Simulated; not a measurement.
**Li3MnPCO7: paramagnetic NMR shifts**

How far does Mn shift the 7Li, 31P and 13C resonances of Li3MnPCO7 at 298 K?

Program: an electronic-structure code. Level of theory: DFT, r2SCAN, plane-wave PAW, default files (PAW set soft_2), collinear spin, scalar-relativistic. Results are calculated unless marked as measured.

### 1. Set-up

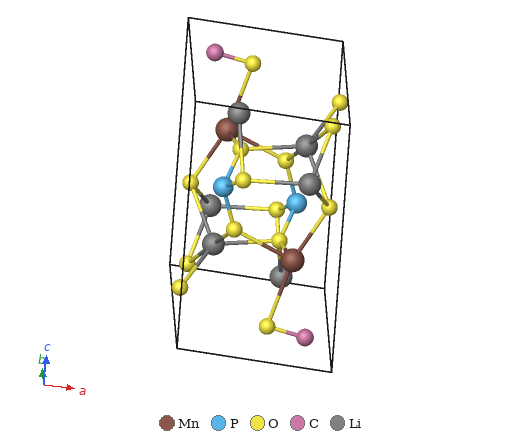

The starting structure, seen slightly off an axis (manganese brown, phosphorus blue, oxygen yellow, carbon pink, lithium grey).

The cell is a computed entry of the Materials Project; it need not be the form that is stable at ambient conditions. The atoms were relaxed beforehand at this level of theory at fixed cell, with all moments parallel.

### 2. Saturated spin state

The hyperfine field is read from the state with all Mn moments parallel, which stands for the saturated paramagnet.

input.yaml

```yaml
crystal:
  lattice:
    - [5.0205887811, 0.0, 0.0]
    - [0.0, 6.5808810001, 0.0]
    - [-0.9850640737, 0.0, 8.5813367494]
  atoms:
    - { symbol: Mn, position: [0.2819209944, 0.75, 0.6584288639], spin: 5.0 }
    - { symbol: Mn, position: [0.7180790056, 0.25, 0.3415711361], spin: 5.0 }
    - { symbol: P, position: [0.2401094323, 0.25, 0.592693791] }
    - { symbol: P, position: [0.7598905677, 0.75, 0.407306209] }
    - { symbol: O, position: [0.4132029134, 0.75, 0.9387813054] }
    - { symbol: O, position: [0.9280789333, 0.25, 0.5761175248] }
    - { symbol: O, position: [0.0893162567, 0.75, 0.0976316592] }
    - { symbol: O, position: [0.9106837433, 0.25, 0.9023683408] }
    - { symbol: O, position: [0.0719210667, 0.75, 0.4238824752] }
    - { symbol: O, position: [0.6512664216, 0.9343538589, 0.3076897128] }
    - { symbol: O, position: [0.6512664216, 0.5656461411, 0.3076897128] }
    - { symbol: O, position: [0.3487335784, 0.0656461411, 0.6923102872] }
    - { symbol: O, position: [0.6698590626, 0.75, 0.5708060894] }
    - { symbol: O, position: [0.3487335784, 0.4343538589, 0.6923102872] }
    - { symbol: O, position: [0.0111576928, 0.25, 0.1628863618] }
    - { symbol: O, position: [0.3301409374, 0.25, 0.4291939106] }
    - { symbol: O, position: [0.5867970866, 0.25, 0.0612186946] }
    - { symbol: O, position: [0.9888423072, 0.75, 0.8371136382] }
    - { symbol: C, position: [0.1654441283, 0.75, 0.9596431713] }
    - { symbol: C, position: [0.8345558717, 0.25, 0.0403568287] }
    - { symbol: Li, position: [0.7723885118, 0.4789926326, 0.7318677679] }
    - { symbol: Li, position: [0.2276114882, 0.5210073674, 0.2681322321] }
    - { symbol: Li, position: [0.3049933908, 0.25, 0.8964732391] }
    - { symbol: Li, position: [0.6950066092, 0.75, 0.1035267609] }
    - { symbol: Li, position: [0.2276114882, 0.9789926326, 0.2681322321] }
    - { symbol: Li, position: [0.7723885118, 0.0210073674, 0.7318677679] }
magnetization:
  spin_polarized: true
kpoints:
  mp_grid: { grid: [5, 4, 3] }
scf:
  lower_state_search: "off"
  occupations: { method: fermi_dirac, width: 0.02 }
hamiltonian:
  xc: r2scan
output:
  efg:
    contact_densities: true
    quadrupole_moments_barn: { Mn: 0.33, O: -0.02558, Li: -0.0401 }
  forces: false
  write_density: true
  write_potential: true
  elf: true
  volumetric_format: npy
```

Run with:

```console
$ dft run input.yaml --threads 4 --pin off --max-ram 16384MiB --backend cpu --events-out ev --progress --plain --runs-dir out
```

Numbers of over 12 decimals in the logs are rounded to 6 here.

Log:

```text
[a pick of lines, long numbers rounded; other set-up, energy and force rows are left out]
Functional definition: r2SCAN
Crystal: 26 atoms, lattice volume = 283.526 Å³
Basis set: ecut = 500 eV, 7171 PW (Γ), exchange–correlation on 160×192×256 points (64 copies of the dense FFT grid, shifted against one another)
Symmetry: 4 space group operations
Magnetic group: BNS 11.50 (UNI 57), of the structure as read, at distance tolerance 6.6e-5 Å
k-points: 24 of 60
Functional: x = r2scan, c = r2scan; τ floored in thin density (d = 2e-4 eV/Å³)
SCF iter   1: F=-18415.890099 eV  HF=-19083.174276 eV  |F-HF|=6.67e2  |Δ(HF+E_count)|=         —  Δρ=3.34e-1 (↑1.00e-1 ↓3.34e-1)  dr2=7.16e2  dr2_τ=2.32e0  dr2_m=4.28e1  M=1.562 μB ∫|m|=1.914 μB  β_m=0.30  ethr=3.10e-3  ⟨swp⟩=6.5  Hψ=22806  notcnv=0  defer=340
preconditioner: auto → Kerker (q_TF=auto, 2.454 Å⁻¹)  [metal: Δε(μ)=0.008 eV  Ē_g=16.545 eV  σ=0.020 eV  W_gap=0.10  n_scr=74 (ndim 8)  ℏωp=24.4 eV  f_vac=0.000  D(μ)=12.75/eV (n_scr^D=108)]
SCF iter   2: F=-19023.931001 eV  HF=-19045.576608 eV  |F-HF|=2.16e1  |Δ(HF+E_count)|=    3.76e1  Δρ=6.40e-2 (↑6.40e-2 ↓6.02e-2)  dr2=3.20e1  dr2_τ=2.22e0  dr2_m=1.44e-1  M=10.000 μB ∫|m|=10.004 μB  β_m=0.30  ethr=3.10e-3  ⟨swp⟩=5.1  Hψ=14919  notcnv=0  defer=1016  κ⁻¹=1.0e0(r=1)
preconditioner: auto → Resta (q_TF=auto, 2.454 Å⁻¹)  ε∞=3.3  [insulator: Δε(μ)=2.370 eV  Ē_g=15.030 eV  σ=0.020 eV  W_gap=1.00  n_scr=74 (ndim 8)  ℏωp=22.7 eV  f_vac=0.000  D(μ)=0.00/eV (n_scr^D=0)  ε∞_Penn≈3.3]
SCF iter   3: F=-19036.953300 eV  HF=-19041.166110 eV  |F-HF|=4.21e0  |Δ(HF+E_count)|=    4.41e0  Δρ=3.51e-2 (↑3.21e-2 ↓3.51e-2)  dr2=9.49e0  dr2_τ=1.85e-1  dr2_m=1.06e-1  M=10.000 μB ∫|m|=10.005 μB  β_m=1.20  ethr=3.10e-3  ⟨swp⟩=3.0  Hψ=10246  notcnv=0  defer=1048
SCF iter   4: F=-19040.332982 eV  HF=-19040.544474 eV  |F-HF|=2.11e-1  |Δ(HF+E_count)|=   6.22e-1  Δρ=1.96e-2 (↑1.87e-2 ↓1.96e-2)  dr2=3.14e0  dr2_τ=6.10e-2  dr2_m=5.01e-3  M=10.000 μB ∫|m|=10.036 μB  β_m=1.20  ethr=3.10e-3  ⟨swp⟩=2.5  Hψ=9272  notcnv=0  defer=1052  κ⁻¹=1.0e0(r=1)
SCF iter   5: F=-19041.198953 eV  HF=-19041.045562 eV  |F-HF|=1.53e-1  |Δ(HF+E_count)|=   5.01e-1  Δρ=9.67e-3 (↑9.67e-3 ↓9.64e-3)  dr2=7.29e-1  dr2_τ=9.65e-3  dr2_m=6.53e-3  M=10.000 μB ∫|m|=10.041 μB  β_m=1.20  ethr=2.09e-3  ⟨swp⟩=2.9  Hψ=9434  notcnv=0  defer=1051  κ⁻¹=3.6e-2(r=2)
SCF iter   6: F=-19041.320621 eV  HF=-19041.258007 eV  |F-HF|=6.26e-2  |Δ(HF+E_count)|=   2.12e-1  Δρ=5.37e-3 (↑5.37e-3 ↓4.13e-3)  dr2=1.35e-1  dr2_τ=1.89e-3  dr2_m=2.17e-2  M=10.000 μB ∫|m|=10.037 μB  β_m=1.20  ethr=4.86e-4  ⟨swp⟩=3.5  Hψ=9077  notcnv=0  defer=1051  κ⁻¹=2.6e-2(r=3)
SCF iter   7: F=-19041.325192 eV  HF=-19041.329144 eV  |F-HF|=3.95e-3  |Δ(HF+E_count)|=   7.11e-2  Δρ=1.93e-3 (↑1.93e-3 ↓1.67e-3)  dr2=3.84e-2  dr2_τ=4.95e-4  dr2_m=3.63e-4  M=10.000 μB ∫|m|=10.032 μB  β_m=1.20  ethr=8.99e-5  ⟨swp⟩=3.2  Hψ=9669  notcnv=0  defer=1049  κ⁻¹=4.8e-3(r=4)
SCF iter   8: F=-19041.329192 eV  HF=-19041.330301 eV  |F-HF|=1.11e-3  |Δ(HF+E_count)|=   1.16e-3  Δρ=1.09e-3 (↑1.09e-3 ↓1.07e-3)  dr2=1.44e-2  dr2_τ=1.73e-4  dr2_m=2.09e-5  M=10.000 μB ∫|m|=10.030 μB  β_m=1.20  ethr=2.56e-5  ⟨swp⟩=2.9  Hψ=5165  notcnv=0  defer=1049  κ⁻¹=1.2e-3(r=5)
SCF iter   9: F=-19041.332558 eV  HF=-19041.331077 eV  |F-HF|=1.48e-3  |Δ(HF+E_count)|=   7.76e-4  Δρ=4.98e-4 (↑4.98e-4 ↓4.51e-4)  dr2=1.50e-3  dr2_τ=3.28e-5  dr2_m=3.42e-5  M=10.000 μB ∫|m|=10.030 μB  β_m=1.20  ethr=9.61e-6  ⟨swp⟩=3.0  Hψ=8050  notcnv=0  defer=1049  κ⁻¹=9.9e-5(r=6)
SCF iter  10: F=-19041.332762 eV  HF=-19041.332139 eV  |F-HF|=6.23e-4  |Δ(HF+E_count)|=   1.06e-3  Δρ=3.09e-4 (↑3.09e-4 ↓2.91e-4)  dr2=6.18e-4  dr2_τ=1.42e-5  dr2_m=2.60e-6  M=10.000 μB ∫|m|=10.029 μB  β_m=1.20  ethr=1.00e-6  ⟨swp⟩=2.1  Hψ=7866  notcnv=0  defer=1049  κ⁻¹=5.3e-5(r=7)
SCF iter  11: F=-19041.332844 eV  HF=-19041.332838 eV  |F-HF|=5.26e-6  |Δ(HF+E_count)|=   6.99e-4  Δρ=1.33e-4 (↑1.33e-4 ↓1.12e-4)  dr2=1.18e-4  dr2_τ=2.61e-6  dr2_m=4.95e-6  M=10.000 μB ∫|m|=10.030 μB  β_m=1.20  ethr=4.12e-7  ⟨swp⟩=2.0  Hψ=8154  notcnv=0  defer=1049  κ⁻¹=7.8e-6(r=8)
SCF iter  12: F=-19041.332850 eV  HF=-19041.332852 eV  |F-HF|=1.87e-6  |Δ(HF+E_count)|=   1.39e-5  Δρ=4.29e-5 (↑4.07e-5 ↓4.29e-5)  dr2=1.62e-5  dr2_τ=3.12e-7  dr2_m=1.91e-7  M=10.000 μB ∫|m|=10.030 μB  β_m=1.20  ethr=7.87e-8  ⟨swp⟩=2.0  Hψ=7368  notcnv=0  defer=1049  κ⁻¹=4.6e-6(r=8)
SCF iter  13: F=-19041.333063 eV  HF=-19041.333057 eV  |F-HF|=6.06e-6  |Δ(HF+E_count)|=   2.05e-4  Δρ=2.73e-5 (↑2.69e-5 ↓2.73e-5)  dr2=5.04e-6  dr2_τ=1.27e-7  dr2_m=8.39e-9  M=10.000 μB ∫|m|=10.029 μB  β_m=1.20  ethr=1.08e-8  ⟨swp⟩=2.6  Hψ=7968  notcnv=0  defer=1049  κ⁻¹=4.8e-6(r=8)
SCF iter  14: F=-19041.333066 eV  HF=-19041.333064 eV  |F-HF|=2.14e-6  |Δ(HF+E_count)|=   6.24e-6  Δρ=1.38e-5 (↑1.38e-5 ↓1.26e-5)  dr2=1.11e-6  dr2_τ=2.67e-8  dr2_m=1.56e-8  M=10.000 μB ∫|m|=10.030 μB  β_m=1.20  ethr=3.36e-9  ⟨swp⟩=2.5  Hψ=7753  notcnv=0  defer=1049  κ⁻¹=5.2e-6(r=8)
SCF iter  15: F=-19041.333066 eV  HF=-19041.333066 eV  |F-HF|=1.90e-7  |Δ(HF+E_count)|=   2.23e-6  Δρ=6.65e-6 (↑6.65e-6 ↓6.06e-6)  dr2=3.60e-7  dr2_τ=4.42e-9  dr2_m=1.28e-9  M=10.000 μB ∫|m|=10.030 μB  β_m=1.20  ethr=7.43e-10  ⟨swp⟩=2.5  Hψ=7814  notcnv=0  defer=1049  κ⁻¹=4.0e-6(r=8)
[...]
atom   8  O  V_zz =   +12.203986   η = 0.8844   by run symmetry: allowed   C_q = -7.5484 MHz
            electrostatic potential = -619.403458 V   contact ρ = 2150.959870 e/Å³   contact ρ_s (e/Å³): all electrons +0.030321, valence +0.037562
  atom   9  O  V_zz =    +8.274282   η = 0.0822   by run symmetry: allowed   C_q = -5.1178 MHz
            electrostatic potential = -619.449853 V   contact ρ = 2151.123117 e/Å³   contact ρ_s (e/Å³): all electrons +0.506984, valence +0.555494
  atom  10  O  V_zz =    +8.355439   η = 0.1362   by run symmetry: allowed   C_q = -5.1680 MHz
            electrostatic potential = -619.507464 V   contact ρ = 2150.875876 e/Å³   contact ρ_s (e/Å³): all electrons +0.550715, valence +0.590291
  atom  11  O  V_zz =    +8.355439   η = 0.1362   by run symmetry: allowed   C_q = -5.1680 MHz
            electrostatic potential = -619.507464 V   contact ρ = 2150.875876 e/Å³   contact ρ_s (e/Å³): all electrons +0.550715, valence +0.590291
  atom  12  O  V_zz =    +8.355439   η = 0.1362   by run symmetry: allowed   C_q = -5.1680 MHz
            electrostatic potential = -619.507464 V   contact ρ = 2150.875876 e/Å³   contact ρ_s (e/Å³): all electrons +0.550715, valence +0.590291
  atom  13  O  V_zz =    +8.672249   η = 0.0413   by run symmetry: allowed   C_q = -5.3640 MHz
            electrostatic potential = -619.611913 V   contact ρ = 2151.065303 e/Å³   contact ρ_s (e/Å³): all electrons +0.628436, valence +0.662493
  atom  14  O  V_zz =    +8.355439   η = 0.1362   by run symmetry: allowed   C_q = -5.1680 MHz
            electrostatic potential = -619.507464 V   contact ρ = 2150.875876 e/Å³   contact ρ_s (e/Å³): all electrons +0.550715, valence +0.590291
  atom  15  O  V_zz =   +11.647568   η = 0.7695   by run symmetry: allowed   C_q = -7.2043 MHz
            electrostatic potential = -619.438047 V   contact ρ = 2151.670963 e/Å³   contact ρ_s (e/Å³): all electrons +0.362220, valence +0.405019
  atom  16  O  V_zz =    +8.672249   η = 0.0413   by run symmetry: allowed   C_q = -5.3640 MHz
            electrostatic potential = -619.611913 V   contact ρ = 2151.065303 e/Å³   contact ρ_s (e/Å³): all electrons +0.628436, valence +0.662493
  atom  17  O  V_zz =   +11.262294   η = 0.9164   by run symmetry: allowed   C_q = -6.9660 MHz
            electrostatic potential = -619.599944 V   contact ρ = 2151.612850 e/Å³   contact ρ_s (e/Å³): all electrons +0.301485, valence +0.336030
  atom  18  O  V_zz =   +11.647568   η = 0.7695   by run symmetry: allowed   C_q = -7.2043 MHz
            electrostatic potential = -619.438047 V   contact ρ = 2151.670963 e/Å³   contact ρ_s (e/Å³): all electrons +0.362220, valence +0.405019
  atom  19  C  V_zz =    +3.134648   η = 0.1125   by run symmetry: allowed
            electrostatic potential = -407.736384 V   contact ρ = 865.050179 e/Å³   contact ρ_s (e/Å³): all electrons +0.013736, valence +0.015492
  atom  20  C  V_zz =    +3.134648   η = 0.1125   by run symmetry: allowed
            electrostatic potential = -407.736384 V   contact ρ = 865.050179 e/Å³   contact ρ_s (e/Å³): all electrons +0.013736, valence +0.015492
  atom  21  Li V_zz =    +0.093920   η = 0.4243   by run symmetry: allowed   C_q = -0.0911 MHz
            electrostatic potential = -167.490936 V   contact ρ = 93.881634 e/Å³   contact ρ_s (e/Å³): all electrons -0.001635, valence -0.001674
  atom  22  Li V_zz =    +0.093920   η = 0.4243   by run symmetry: allowed   C_q = -0.0911 MHz
            electrostatic potential = -167.490936 V   contact ρ = 93.881634 e/Å³   contact ρ_s (e/Å³): all electrons -0.001635, valence -0.001674
  atom  23  Li V_zz =    -0.234106   η = 0.5317   by run symmetry: allowed   C_q = +0.2270 MHz
            electrostatic potential = -168.262550 V   contact ρ = 94.082050 e/Å³   contact ρ_s (e/Å³): all electrons +0.005652, valence +0.005236
  atom  24  Li V_zz =    -0.234106   η = 0.5317   by run symmetry: allowed   C_q = +0.2270 MHz
            electrostatic potential = -168.262550 V   contact ρ = 94.082050 e/Å³   contact ρ_s (e/Å³): all electrons +0.005652, valence +0.005236
  atom  25  Li V_zz =    +0.093920   η = 0.4243   by run symmetry: allowed   C_q = -0.0911 MHz
            electrostatic potential = -167.490936 V   contact ρ = 93.881634 e/Å³   contact ρ_s (e/Å³): all electrons -0.001635, valence -0.001674
  atom  26  Li V_zz =    +0.093920   η = 0.4243   by run symmetry: allowed   C_q = -0.0911 MHz
            electrostatic potential = -167.490936 V   contact ρ = 93.881634 e/Å³   contact ρ_s (e/Å³): all electrons -0.001635, valence -0.001674
--- Band table (eV; the first three rows and the last of 48) ---
  k-point 0 ↑: bands = ["-78.8369", "-78.8369", "-46.4004", "-46.4004", "-46.3141", "-46.3141", "-46.3119", "-46.3119", "-41.3561", "-41.3560", "-41.3516", "-41.3515", "-40.7553", "-40.7551", "-19.0948", "-19.0258", "-18.0252", "-17.8804", "-15.9334", "-15.8969", "-15.7143", "-15.7043", "-15.6106", "-15.5115", "-15.3433", "-15.3208", "-15.3154", "-15.3099", "-4.8103", "-4.3715", "-4.1821", "-4.1731", "-2.7501", "-2.6 [...]
  k-point 1 ↑: bands = ["-78.8369", "-78.8369", "-46.4004", "-46.4004", "-46.3141", "-46.3141", "-46.3119", "-46.3119", "-41.3561", "-41.3560", "-41.3516", "-41.3515", "-40.7553", "-40.7551", "-19.0930", "-19.0260", "-18.0313", "-17.8790", "-15.9152", "-15.8974", "-15.7207", "-15.6969", "-15.6157", "-15.5145", "-15.3431", "-15.3266", "-15.3156", "-15.3120", "-4.7914", "-4.3279", "-4.2286", "-4.1630", "-2.8186", "-2.6 [...]
  k-point 2 ↑: bands = ["-78.8369", "-78.8369", "-46.4004", "-46.4004", "-46.3141", "-46.3141", "-46.3119", "-46.3119", "-41.3558", "-41.3557", "-41.3519", "-41.3519", "-40.7553", "-40.7552", "-19.0845", "-19.0358", "-17.9988", "-17.8956", "-15.9291", "-15.9016", "-15.7146", "-15.7069", "-15.6014", "-15.5241", "-15.3489", "-15.3464", "-15.3088", "-15.3069", "-4.7174", "-4.4136", "-4.1642", "-4.1628", "-2.7048", "-2.6 [...]
  k-point 23 ↓: bands = ["-72.3377", "-72.3377", "-41.3552", "-41.3552", "-41.3521", "-41.3521", "-40.7538", "-40.7538", "-39.9727", "-39.9727", "-39.8374", "-39.8374", "-39.8280", "-39.8280", "-19.0190", "-19.0190", "-17.8378", "-17.8378", "-15.8756", "-15.8756", "-15.6990", "-15.6990", "-15.4835", "-15.4835", "-15.3876", "-15.3876", "-15.2264", "-15.2264", "-4.2903", "-4.2903", "-4.0816", "-4.0816", "-2.6239", "-2. [...]
[key lines of the parts left out:]
SCF converged after 16 iterations
Magnetization: 10.0000 μB (80.0000 up, 70.0000 down)
Free energy (F): -19041.333066 eV
Fermi energy:    7.097439 eV
```

It took 1.8 min on 4 threads of Arm Neoverse V1, shared host; peak memory 2.5 GiB.

The cell holds 10.00 μB on 2 Mn, so S = 2.50. The contact field is B = (2μ₀/3) μB ρ_s, 7.769 T for 1 e/Å³, and A_iso = γB/(2πS) sums over all ions. The valence part leaves out the polarisation of the shells that the files keep in the core (H has none; for Li and Na most or all inner electrons count as valence):

| site | atom | atoms in cell | links to Mn | field (T) | valence part (T) | A_iso (MHz) |
| --- | --- | --- | --- | --- | --- | --- |
| Li(1) | 21 | 4 | 3 Mn through links of 86 to 93° (3) and 113° (1) | -0.0127 | -0.0130 | -0.0841 |
| Li(2) | 23 | 2 | 3 Mn through links of 129° (2) and 148° (1) | 0.0439 | 0.0407 | 0.291 |
| P | 3 | 2 | 4 Mn through links of 117° (1) and 131 to 134° (3) | 3.18 | 3.02 | 21.9 |
| C | 19 | 2 | 1 Mn through links of 89 to 97° (2) | 0.107 | 0.120 | 0.457 |
| O(1) | 5 | 2 | bonded to 1 Mn at 2.44 Å | 2.34 | 2.61 | -5.41 |
| O(2) | 6 | 2 | bonded to 1 Mn at 2.17 Å | 3.94 | 4.32 | -9.10 |
| O(3) | 7 | 2 | no Mn within 3.2 Å | 0.236 | 0.292 | -0.544 |
| O(4) | 10 | 4 | bonded to 1 Mn at 2.12 Å | 4.28 | 4.59 | -9.88 |
| O(5) | 13 | 2 | bonded to 1 Mn at 2.17 Å | 4.88 | 5.15 | -11.3 |
| O(6) | 15 | 2 | bonded to 1 Mn at 2.25 Å | 2.81 | 3.15 | -6.5 |

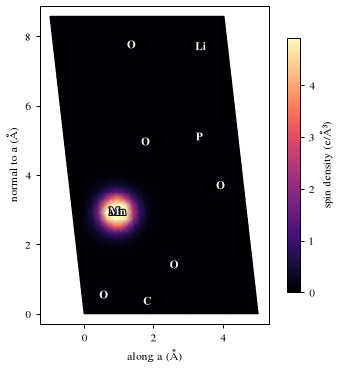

Spin density in the ac plane at fractional y = 0.250, with atoms of Mn and P and O and C and Li within 0.2 Å of it. The map starts off the cell's origin, so that atoms lie inside it.

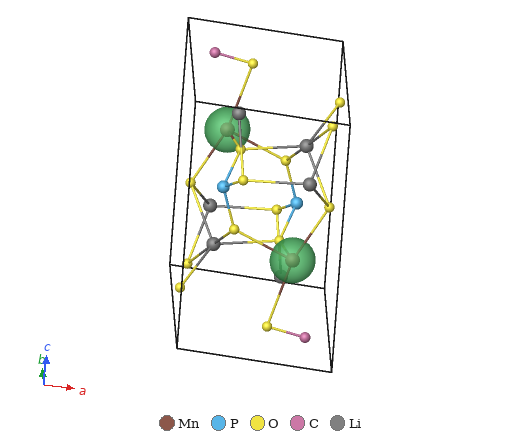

Surface of spin density = 0.63 e/Å³, which holds about 70 % of the integral of its size.

[end of part 1 of 2]

[Logs are printed without paths, hosts, clocks, repeated set-up lines and the standing remarks that a program may print on its own settings, such as how far it seeks lower states.]

[Hosts, paths, dates, database ids (printed as entryN), source tags and the programs' standing remarks are cut or masked in the printed files.]
